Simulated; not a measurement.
Rh

Input file:

```
crystal:
  lattice:
    - [0.0, 1.89785, 1.89785]
    - [1.89785, 0.0, 1.89785]
    - [1.89785, 1.89785, 0.0]
  atoms:
    - { symbol: Rh, position: [0.0, 0.0, 0.0] }
kpoints:
  mp_grid: { grid: [16, 16, 16] }
scf:
  occupations: { method: fermi_dirac, width: 0.05 }
hamiltonian:
  xc: pbesol
  pseudopotentials: { kind: paw }
relax:
  f_tol: 0.002
  max_steps: 80
  cell: {}
output:
  forces: true
  stress: true
  write_density: true
  write_potential: true
  elf: true
  volumetric_format: npy
```

Run with:

```sh
dft run input.yaml --threads 1 --pin off --max-ram 3072MiB --backend cpu --events-out ev --progress --plain --runs-dir out
```

Below, planes, directions and counts refer to the conventional cell (a = 3.78 Å, b = 3.78 Å, c = 3.78 Å, α = 90.00°, β = 90.00°, γ = 90.00°).

The fields are those of the run's last geometry, not of the input's.

Space group Fm-3m; computed without spin polarisation.

The calculation used DFT, PBEsol, PAW with the program's default frozen-core files, scalar-relativistic; relaxation of cell and atoms.

What will maps of the valence pseudo-density and electron localisation function show?

Rh–Rh (2.67 Å): the density is about 0.37 e/Å³ at the midpoint; the ELF is about 0.25 at the midpoint; no localised pair shows between them.

Does the calculation give a band gap?

It is metallic or semimetallic at this level of theory: no gap opens.

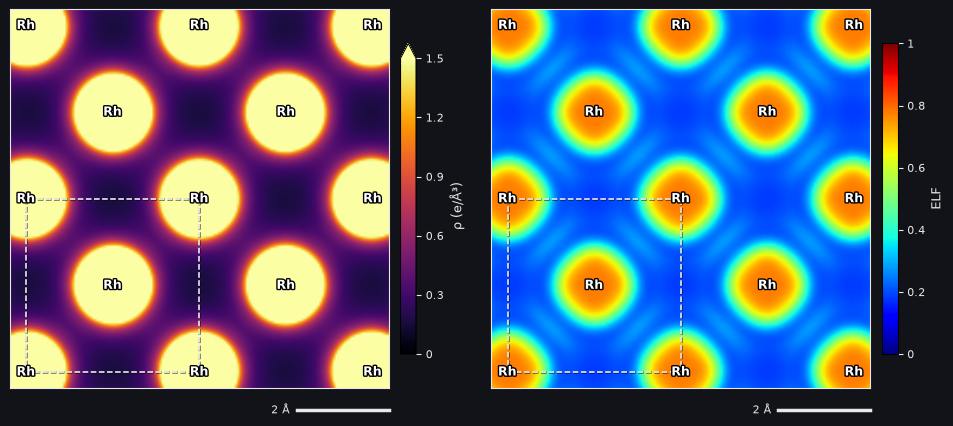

Computed valence pseudo-density and electron localisation function on the (100) plane of the conventional cell, in this order. 

The PBEsol relaxation behind this took 4.9 s of wall time on one thread of Intel Xeon Platinum 8488C (Sapphire Rapids), with a peak memory of 0.36 GiB. The host was shared, so the time is rough. The program was a development build.
